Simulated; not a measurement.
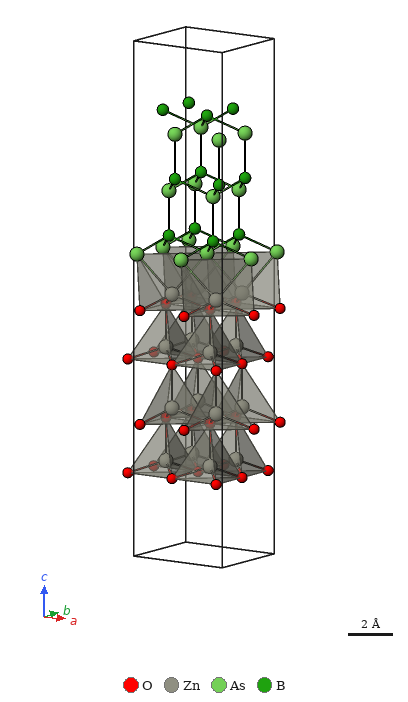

*The structure as given in the input (polyhedral view of the 2 × 2 repeat of the cell, with the vacuum cut short, seen slightly off an axis; polyhedra are completed across the faces of the cell). An atom can appear more than once, as a periodic image.*

## Zn$_{4}$B$_{3}$As$_{3}$O$_{4}$: geometry relaxation (part 1 of 3)

The run: geometry relaxation of Zn$_{4}$B$_{3}$As$_{3}$O$_{4}$ (interface cell, 14 atoms in the cell). Method and program: DFT PBEsol, scalar-relativistic, plane waves, PAW, no spin polarisation.

The structure derives from an entry of the Crystallography Open Database. It belongs to a series of runs on one base structure; here: film shifted by (0.5, 0.5) in the plane.

Output
```
Engine: dft, x86_64-unknown-linux-gnu
Pseudopotentials: kind: paw
Pseudopotential: O, paw, valence charge 6, recommended cutoff 420 eV (normal), O.paw
Pseudopotential: Zn, paw, valence charge 12, recommended cutoff 420 eV (normal), Zn.paw
Pseudopotential: As, paw, valence charge 15, recommended cutoff 420 eV (normal), As.paw
Pseudopotential: B, paw, valence charge 3, recommended cutoff 420 eV (normal), B.paw
Functional definition: PBEsol
  exchange = pbesol_x
  correlation = pbesol_c
Crystal: 14 atoms, lattice volume = 285.578 Å³
Basis set: ecut = 420 eV, 5697 PW (Γ), exchange–correlation on 48×48×432 points (8 copies of the dense FFT grid, shifted against one another)
Bands: 77, of which v1, the nominal top of the filled ones, is band 63 counted from 1 (62 counted from 0)
Symmetry: 2 space group operations
Space group: Cm (ITA 8), of the structure as read, at distance tolerance 6.6e-5 Å
k-points: 25 of 81 (time reversal used)
Non-local potential: O, projectors of the file, l = 0: 2, l = 1: 2, l = 2: 1
Non-local potential: Zn, projectors of the file, l = 0: 2, l = 1: 2, l = 2: 3, l = 3: 1
Non-local potential: As, projectors of the file, l = 0: 2, l = 1: 2, l = 2: 3, l = 3: 1
Non-local potential: B, projectors of the file, l = 0: 2, l = 1: 2, l = 2: 1
PAW form: soft (Blöchl's): semilocal exchange-correlation on the pseudo side does not see the compensation charge
PAW frozen core: O, regenerated for the run's functional, and the local potential with it (the file was generated under x = pbe(κ = 0.804, μ = 0.2195149727645171), c = pbe(β = 0.06672455060314922))
PAW frozen core: Zn, regenerated for the run's functional, and the local potential with it (the file was generated under x = pbe(κ = 0.804, μ = 0.2195149727645171), c = pbe(β = 0.06672455060314922))
PAW frozen core: As, regenerated for the run's functional, and the local potential with it (the file was generated under x = pbe(κ = 0.804, μ = 0.2195149727645171), c = pbe(β = 0.06672455060314922))
PAW frozen core: B, regenerated for the run's functional, and the local potential with it (the file was generated under x = pbe(κ = 0.804, μ = 0.2195149727645171), c = pbe(β = 0.06672455060314922))
PAW one-centre angular grid: O, 110 points (default); XC on 64 Gauss nodes
PAW one-centre angular grid: Zn, 590 points (default); XC on 64 Gauss nodes
PAW one-centre angular grid: As, 590 points (default); XC on 64 Gauss nodes
PAW one-centre angular grid: B, 110 points (default); XC on 64 Gauss nodes
Initial density: superposition of atomic densities (neutral atoms: chi_scale 0, normalization atom), corrected by the library's trained network
Initial wavefunctions: pseudopotential atomic-orbital guess
Functional: x = pbesol(κ = 0.804, μ = 0.12345679012345678), c = pbesol(β = 0.046)
SCF iter   1: F=—  HF=-30261.388762 eV  |F-HF|=—  |Δ(HF+E_count)|=         —  Δρ=1.62e-2  dr2=1.94e1  ethr=1.77e-3  p=0.092 e·Å  D=5.84e-2 V/Å  ΔV_dip=-1.85 eV  dr2_dipole=2.24e1  V_vac-E_F(+/−)=5.06/6.91 eV  ⟨swp⟩=7.6  Hψ=8618  notcnv=0  defer=94
efield: sawtooth ramp at fractional position 0.9800 (placed from the atoms, in the widest stretch of the axis that holds none; the zero of the levels goes with the place), width 0.0400; the density the first Hamiltonian is built on has a dipole p = 0.092 e·Å; the dipole correction subtracts the counter field D = 5.84e-2 V/Å, which shifts the + side's vacuum level by -1.85 eV against the − side's; the planar-averaged density in the ramp window peaks in size at 5.8e-5 e/Å³
preconditioner: auto → LDOS  [metal: Δε(μ)=0.028 eV  Ē_g=11.364 eV  σ=0.050 eV  W_gap=0.30  n_scr=64 (ndim 8)  ℏωp=21.5 eV  f_vac=0.397  D(μ)=0.77/eV (n_scr^D=6)  β→1.0]
SCF iter   2: F=—  HF=-30278.793767 eV  |F-HF|=—  |Δ(HF+E_count)|=    1.74e1  Δρ=1.59e-1  dr2=1.70e3  ethr=1.77e-3  p=0.530 e·Å  D=3.36e-1 V/Å  ΔV_dip=-10.61 eV  dr2_dipole=1.64e3  V_vac-E_F(+/−)=0.57/11.18 eV  ⟨swp⟩=3.5  Hψ=3781  notcnv=0  defer=160  recentre
SCF iter   3: F=—  HF=-30261.230648 eV  |F-HF|=—  |Δ(HF+E_count)|=    1.76e1  Δρ=1.48e-2  dr2=1.77e1  ethr=1.77e-3  p=0.101 e·Å  D=6.39e-2 V/Å  ΔV_dip=-2.02 eV  dr2_dipole=2.05e1  V_vac-E_F(+/−)=5.10/7.12 eV  ⟨swp⟩=2.9  Hψ=3639  notcnv=0  defer=171
SCF iter   4: F=—  HF=-30261.021213 eV  |F-HF|=—  |Δ(HF+E_count)|=   2.09e-1  Δρ=1.32e-2  dr2=1.33e1  ethr=1.77e-3  p=0.124 e·Å  D=7.86e-2 V/Å  ΔV_dip=-2.48 eV  dr2_dipole=1.57e1  V_vac-E_F(+/−)=4.94/7.42 eV  ⟨swp⟩=1.4  Hψ=2250  notcnv=0  defer=163
SCF iter   5: F=—  HF=-30261.761881 eV  |F-HF|=—  |Δ(HF+E_count)|=   7.41e-1  Δρ=4.97e-2  dr2=1.42e2  ethr=1.77e-3  p=0.216 e·Å  D=1.37e-1 V/Å  ΔV_dip=-4.33 eV  dr2_dipole=1.65e2  V_vac-E_F(+/−)=3.95/8.27 eV  ⟨swp⟩=2.6  Hψ=3538  notcnv=0  defer=167  recentre
SCF iter   6: F=—  HF=-30261.061533 eV  |F-HF|=—  |Δ(HF+E_count)|=   7.00e-1  Δρ=3.26e-2  dr2=6.62e1  ethr=1.77e-3  p=0.181 e·Å  D=1.15e-1 V/Å  ΔV_dip=-3.63 eV  dr2_dipole=7.70e1  V_vac-E_F(+/−)=4.54/8.17 eV  ⟨swp⟩=1.2  Hψ=2116  notcnv=0  defer=172
SCF iter   7: F=—  HF=-30260.865703 eV  |F-HF|=—  |Δ(HF+E_count)|=   1.96e-1  Δρ=8.21e-3  dr2=3.97e0  ethr=1.77e-3  p=0.152 e·Å  D=9.62e-2 V/Å  ΔV_dip=-3.04 eV  dr2_dipole=4.68e0  V_vac-E_F(+/−)=4.78/7.82 eV  ⟨swp⟩=1.8  Hψ=1905  notcnv=0  defer=170
SCF iter   8: F=—  HF=-30260.890031 eV  |F-HF|=—  |Δ(HF+E_count)|=   2.43e-2  Δρ=7.94e-3  dr2=4.35e0  ethr=1.77e-3  p=0.156 e·Å  D=9.86e-2 V/Å  ΔV_dip=-3.12 eV  dr2_dipole=5.05e0  V_vac-E_F(+/−)=4.74/7.85 eV  ⟨swp⟩=1.2  Hψ=2138  notcnv=0  defer=179
SCF iter   9: F=—  HF=-30260.858869 eV  |F-HF|=—  |Δ(HF+E_count)|=   3.12e-2  Δρ=7.52e-3  dr2=3.60e0  ethr=1.77e-3  p=0.160 e·Å  D=1.02e-1 V/Å  ΔV_dip=-3.21 eV  dr2_dipole=4.22e0  V_vac-E_F(+/−)=4.71/7.92 eV  ⟨swp⟩=1.3  Hψ=1869  notcnv=0  defer=177
SCF iter  10: F=—  HF=-30260.832162 eV  |F-HF|=—  |Δ(HF+E_count)|=   2.67e-2  Δρ=4.48e-3  dr2=1.11e-1  ethr=1.77e-3  p=0.171 e·Å  D=1.09e-1 V/Å  ΔV_dip=-3.43 eV  dr2_dipole=8.82e-2  V_vac-E_F(+/−)=4.65/8.09 eV  ⟨swp⟩=1.5  Hψ=1974  notcnv=0  defer=173
SCF iter  11: F=—  HF=-30260.842824 eV  |F-HF|=—  |Δ(HF+E_count)|=   1.07e-2  Δρ=1.08e-2  dr2=6.11e0  ethr=8.82e-5  p=0.182 e·Å  D=1.16e-1 V/Å  ΔV_dip=-3.65 eV  dr2_dipole=7.14e0  V_vac-E_F(+/−)=4.57/8.22 eV  ⟨swp⟩=2.1  Hψ=2914  notcnv=0  defer=186
SCF iter  12: F=—  HF=-30260.822697 eV  |F-HF|=—  |Δ(HF+E_count)|=   2.01e-2  Δρ=3.37e-3  dr2=5.73e-1  ethr=8.82e-5  p=0.170 e·Å  D=1.07e-1 V/Å  ΔV_dip=-3.40 eV  dr2_dipole=6.41e-1  V_vac-E_F(+/−)=4.67/8.07 eV  ⟨swp⟩=1.9  Hψ=1949  notcnv=0  defer=182
SCF iter  13: F=—  HF=-30260.826142 eV  |F-HF|=—  |Δ(HF+E_count)|=   3.44e-3  Δρ=4.86e-3  dr2=1.51e0  ethr=8.82e-5  p=0.168 e·Å  D=1.06e-1 V/Å  ΔV_dip=-3.36 eV  dr2_dipole=1.75e0  V_vac-E_F(+/−)=4.68/8.04 eV  ⟨swp⟩=1.0  Hψ=2034  notcnv=0  defer=181  recentre
SCF iter  14: F=—  HF=-30260.827718 eV  |F-HF|=—  |Δ(HF+E_count)|=   1.58e-3  Δρ=5.22e-3  dr2=1.72e0  ethr=8.82e-5  p=0.168 e·Å  D=1.06e-1 V/Å  ΔV_dip=-3.36 eV  dr2_dipole=1.99e0  V_vac-E_F(+/−)=4.68/8.04 eV  ⟨swp⟩=1.0  Hψ=1725  notcnv=0  defer=181
SCF iter  15: F=—  HF=-30260.821910 eV  |F-HF|=—  |Δ(HF+E_count)|=   5.81e-3  Δρ=3.84e-3  dr2=9.26e-1  ethr=8.82e-5  p=0.171 e·Å  D=1.09e-1 V/Å  ΔV_dip=-3.43 eV  dr2_dipole=1.07e0  V_vac-E_F(+/−)=4.64/8.08 eV  ⟨swp⟩=1.0  Hψ=1725  notcnv=0  defer=181
SCF iter  16: F=—  HF=-30260.821670 eV  |F-HF|=—  |Δ(HF+E_count)|=   2.39e-4  Δρ=4.16e-3  dr2=1.08e0  ethr=8.82e-5  p=0.174 e·Å  D=1.10e-1 V/Å  ΔV_dip=-3.48 eV  dr2_dipole=1.25e0  V_vac-E_F(+/−)=4.63/8.11 eV  ⟨swp⟩=1.0  Hψ=1783  notcnv=0  defer=181
SCF iter  17: F=—  HF=-30260.820648 eV  |F-HF|=—  |Δ(HF+E_count)|=   1.02e-3  Δρ=4.83e-3  dr2=1.49e0  ethr=8.82e-5  p=0.184 e·Å  D=1.16e-1 V/Å  ΔV_dip=-3.68 eV  dr2_dipole=1.74e0  V_vac-E_F(+/−)=4.56/8.24 eV  ⟨swp⟩=1.7  Hψ=1743  notcnv=0  defer=181
SCF iter  18: F=—  HF=-30260.817071 eV  |F-HF|=—  |Δ(HF+E_count)|=   3.58e-3  Δρ=1.26e-3  dr2=8.95e-2  ethr=8.82e-5  p=0.181 e·Å  D=1.14e-1 V/Å  ΔV_dip=-3.62 eV  dr2_dipole=1.04e-1  V_vac-E_F(+/−)=4.59/8.21 eV  ⟨swp⟩=1.2  Hψ=2178  notcnv=0  defer=183
SCF iter  19: F=—  HF=-30260.816811 eV  |F-HF|=—  |Δ(HF+E_count)|=   2.60e-4  Δρ=3.11e-4  dr2=6.55e-3  ethr=7.10e-5  p=0.180 e·Å  D=1.14e-1 V/Å  ΔV_dip=-3.61 eV  dr2_dipole=7.59e-3  V_vac-E_F(+/−)=4.60/8.20 eV  ⟨swp⟩=1.0  Hψ=1732  notcnv=0  defer=183
SCF iter  20: F=—  HF=-30260.816775 eV  |F-HF|=—  |Δ(HF+E_count)|=   3.62e-5  Δρ=7.72e-5  dr2=2.54e-4  ethr=5.20e-6  p=0.179 e·Å  D=1.14e-1 V/Å  ΔV_dip=-3.59 eV  dr2_dipole=2.76e-4  V_vac-E_F(+/−)=4.60/8.19 eV  ⟨swp⟩=1.1  Hψ=1799  notcnv=0  defer=183
SCF iter  21: F=—  HF=-30260.816776 eV  |F-HF|=—  |Δ(HF+E_count)|=   1.08e-6  Δρ=6.09e-5  dr2=1.88e-4  ethr=2.01e-7  p=0.179 e·Å  D=1.14e-1 V/Å  ΔV_dip=-3.59 eV  dr2_dipole=2.24e-4  V_vac-E_F(+/−)=4.60/8.20 eV  ⟨swp⟩=1.1  Hψ=1828  notcnv=0  defer=183
SCF iter  22: F=—  HF=-30260.816776 eV  |F-HF|=—  |Δ(HF+E_count)|=   4.24e-7  Δρ=5.14e-5  dr2=1.57e-4  ethr=1.49e-7  p=0.179 e·Å  D=1.14e-1 V/Å  ΔV_dip=-3.59 eV  dr2_dipole=1.85e-4  V_vac-E_F(+/−)=4.60/8.20 eV  ⟨swp⟩=1.0  Hψ=1732  notcnv=0  defer=183
SCF iter  23: F=—  HF=-30260.816777 eV  |F-HF|=—  |Δ(HF+E_count)|=   3.14e-7  Δρ=3.47e-5  dr2=7.01e-5  ethr=1.24e-7  p=0.179 e·Å  D=1.14e-1 V/Å  ΔV_dip=-3.59 eV  dr2_dipole=8.13e-5  V_vac-E_F(+/−)=4.60/8.20 eV  ⟨swp⟩=1.1  Hψ=1734  notcnv=0  defer=183
SCF iter  24: F=—  HF=-30260.816776 eV  |F-HF|=—  |Δ(HF+E_count)|=   1.34e-7  Δρ=1.99e-5  dr2=2.34e-5  ethr=5.56e-8  p=0.179 e·Å  D=1.14e-1 V/Å  ΔV_dip=-3.59 eV  dr2_dipole=2.66e-5  V_vac-E_F(+/−)=4.61/8.20 eV  ⟨swp⟩=1.1  Hψ=1734  notcnv=0  defer=183
SCF iter  25: F=-30260.816776 eV  HF=-30260.816776 eV  |F-HF|=9.08e-8  |Δ(HF+E_count)|=   6.88e-8  Δρ=3.06e-6  dr2=8.07e-8  ethr=1.79e-8  p=0.179 e·Å  D=1.14e-1 V/Å  ΔV_dip=-3.59 eV  dr2_dipole=3.10e-8  V_vac-E_F(+/−)=4.61/8.19 eV  ⟨swp⟩=21.5  Hψ=18222  notcnv=0
SCF 1 converged in 25 iterations: F = -30260.816776 eV  dr2 = 8.07e-8
  greatest PAW one-centre occupation: 0.999 electrons in one spin orbital (limit 2), on the As atom at site 8 (counted from 0), in its partial waves of l = 2
relax step   1: F+E_penalty+E_count = -30260.81677624 eV  Δ(F+E_penalty+E_count) = +0.000e0 eV  max|allowed force component| = 2.328e0 eV/Å  Δτ_max = 0.0000 Å  (25 SCF iters, dr2 threshold 2.25e-5 eV, accepted)
Initial density: handed on by an earlier stage of this run
Initial wavefunctions: those handed on with the density
iter 1 solved again at ethr=1.48e-3 eV; its pass at ethr=3.10e-3 eV (dr2=1.87e0 eV) is discarded
SCF iter   1: F=—  HF=-30261.844303 eV  |F-HF|=—  |Δ(HF+E_count)|=         —  Δρ=1.69e-2  dr2=1.87e0  ethr=1.48e-3  p=0.179 e·Å  D=1.14e-1 V/Å  ΔV_dip=-3.59 eV  dr2_dipole=1.57e0  V_vac-E_F(+/−)=4.67/8.26 eV  ⟨swp⟩=1.0  Hψ=7615  notcnv=0  defer=150
efield: sawtooth ramp at fractional position 0.9800 (handed on by an earlier solve), width 0.0400; the density the first Hamiltonian is built on has a dipole p = 0.179 e·Å; the dipole correction subtracts the counter field D = 1.14e-1 V/Å, which shifts the + side's vacuum level by -3.59 eV against the − side's; the planar-averaged density in the ramp window peaks in size at 4.3e-6 e/Å³
preconditioner: auto → LDOS  [metal: Δε(μ)=0.006 eV  Ē_g=10.993 eV  σ=0.050 eV  W_gap=0.06  n_scr=64 (ndim 8)  ℏωp=21.5 eV  f_vac=0.391  D(μ)=9.49/eV (n_scr^D=78)  β→1.0]
SCF iter   2: F=—  HF=-30261.726385 eV  |F-HF|=—  |Δ(HF+E_count)|=   1.18e-1  Δρ=8.32e-3  dr2=5.59e-1  ethr=1.48e-3  p=0.172 e·Å  D=1.09e-1 V/Å  ΔV_dip=-3.44 eV  dr2_dipole=2.58e-1  V_vac-E_F(+/−)=4.53/7.96 eV  ⟨swp⟩=2.9  Hψ=3036  notcnv=0  defer=150
SCF iter   3: F=—  HF=-30261.668652 eV  |F-HF|=—  |Δ(HF+E_count)|=   5.77e-2  Δρ=4.71e-3  dr2=6.25e-2  ethr=4.43e-4  p=0.172 e·Å  D=1.09e-1 V/Å  ΔV_dip=-3.44 eV  dr2_dipole=2.01e-3  V_vac-E_F(+/−)=4.49/7.93 eV  ⟨swp⟩=3.0  Hψ=3437  notcnv=0  defer=218
SCF iter   4: F=—  HF=-30261.652434 eV  |F-HF|=—  |Δ(HF+E_count)|=   1.62e-2  Δρ=2.29e-3  dr2=3.53e-2  ethr=4.96e-5  p=0.172 e·Å  D=1.09e-1 V/Å  ΔV_dip=-3.45 eV  dr2_dipole=2.55e-2  V_vac-E_F(+/−)=4.46/7.91 eV  ⟨swp⟩=2.1  Hψ=2876  notcnv=0  defer=218
SCF iter   5: F=—  HF=-30261.650465 eV  |F-HF|=—  |Δ(HF+E_count)|=   1.97e-3  Δρ=1.79e-3  dr2=4.42e-2  ethr=2.81e-5  p=0.172 e·Å  D=1.09e-1 V/Å  ΔV_dip=-3.45 eV  dr2_dipole=4.40e-2  V_vac-E_F(+/−)=4.43/7.88 eV  ⟨swp⟩=2.0  Hψ=2726  notcnv=0  defer=218
SCF iter   6: F=—  HF=-30261.650469 eV  |F-HF|=—  |Δ(HF+E_count)|=   4.29e-6  Δρ=1.75e-3  dr2=5.62e-2  ethr=2.81e-5  p=0.173 e·Å  D=1.09e-1 V/Å  ΔV_dip=-3.46 eV  dr2_dipole=6.06e-2  V_vac-E_F(+/−)=4.41/7.87 eV  ⟨swp⟩=1.0  Hψ=1707  notcnv=0  defer=218
SCF iter   7: F=—  HF=-30261.650123 eV  |F-HF|=—  |Δ(HF+E_count)|=   3.47e-4  Δρ=6.40e-4  dr2=3.48e-3  ethr=2.81e-5  p=0.174 e·Å  D=1.10e-1 V/Å  ΔV_dip=-3.48 eV  dr2_dipole=4.47e-5  V_vac-E_F(+/−)=4.36/7.83 eV  ⟨swp⟩=1.8  Hψ=1782  notcnv=0  defer=218
SCF iter   8: F=—  HF=-30261.649734 eV  |F-HF|=—  |Δ(HF+E_count)|=   3.88e-4  Δρ=4.01e-4  dr2=2.49e-3  ethr=2.76e-6  p=0.174 e·Å  D=1.10e-1 V/Å  ΔV_dip=-3.48 eV  dr2_dipole=1.93e-3  V_vac-E_F(+/−)=4.35/7.83 eV  ⟨swp⟩=2.0  Hψ=2701  notcnv=0  defer=218
SCF iter   9: F=—  HF=-30261.649665 eV  |F-HF|=—  |Δ(HF+E_count)|=   6.91e-5  Δρ=1.88e-4  dr2=4.77e-4  ethr=1.98e-6  p=0.174 e·Å  D=1.10e-1 V/Å  ΔV_dip=-3.48 eV  dr2_dipole=6.89e-7  V_vac-E_F(+/−)=4.35/7.84 eV  ⟨swp⟩=2.0  Hψ=2138  notcnv=0  defer=218
SCF iter  10: F=—  HF=-30261.649638 eV  |F-HF|=—  |Δ(HF+E_count)|=   2.74e-5  Δρ=1.01e-4  dr2=2.26e-4  ethr=3.79e-7  p=0.174 e·Å  D=1.10e-1 V/Å  ΔV_dip=-3.48 eV  dr2_dipole=1.03e-6  V_vac-E_F(+/−)=4.36/7.84 eV  ⟨swp⟩=2.0  Hψ=2337  notcnv=0  defer=218
SCF iter  11: F=-30261.649605 eV  HF=-30261.649622 eV  |F-HF|=1.71e-5  |Δ(HF+E_count)|=   1.60e-5  Δρ=5.74e-5  dr2=2.02e-5  ethr=7.94e-8  p=0.174 e·Å  D=1.10e-1 V/Å  ΔV_dip=-3.48 eV  dr2_dipole=1.53e-7  V_vac-E_F(+/−)=4.37/7.84 eV  ⟨swp⟩=22.0  Hψ=21654  notcnv=0
SCF 2 converged in 11 iterations: F = -30261.649605 eV  dr2 = 2.02e-5
  Residual-converged pass: ⟨swp⟩=1.0  Hψ=2025  notcnv=0  max |occ|·‖R‖ = 7.1e-9 eV (tolerance 1.0e-8 eV)  dr2=2.02e-5  dr2_onsite=1.58e-6  max |Δocc| = 1.3e-10
  greatest PAW one-centre occupation: 0.999 electrons in one spin orbital (limit 2), on the As atom at site 12 (counted from 0), in its partial waves of l = 2
relax step   2: F+E_penalty+E_count = -30261.64960488 eV  Δ(F+E_penalty+E_count) = -8.328e-1 eV  max|allowed force component| = 1.256e0 eV/Å  Δτ_max = 0.1936 Å  (11 SCF iters, dr2 threshold 1.00e-4 eV, accepted)
[... from here on the SCF iterations and repeated set-up lines of each step are left out, up to the last step ...]
SCF 3 converged in 10 iterations: F = -30261.971987 eV  dr2 = 5.87e-5
relax step   3: F+E_penalty+E_count = -30261.97198734 eV  Δ(F+E_penalty+E_count) = -3.224e-1 eV  max|allowed force component| = 4.701e-1 eV/Å  Δτ_max = 0.1931 Å  (10 SCF iters, dr2 threshold 9.86e-5 eV, accepted)
SCF 4 converged in 11 iterations: F = -30261.985833 eV  dr2 = 1.15e-5
relax step   4: F+E_penalty+E_count = -30261.98583345 eV  Δ(F+E_penalty+E_count) = -1.385e-2 eV  max|allowed force component| = 5.915e-1 eV/Å  Δτ_max = 0.1768 Å  (11 SCF iters, dr2 threshold 3.09e-5 eV, accepted)
SCF 5 converged in 8 iterations: F = -30262.053064 eV  dr2 = 3.87e-5
```

Time and hardware: the PBEsol relaxation behind this (14 atoms in its input) took 63 s of wall time on 4 threads of AMD EPYC 9R45 (Zen 5), with a peak memory of 1.1 GiB. Command: `dft run input.yaml --threads 4 --pin off --max-ram 10240MiB --backend cpu --events-out ev --progress --plain --runs-dir out`. The host was shared, so the time is rough. The program was a development build.
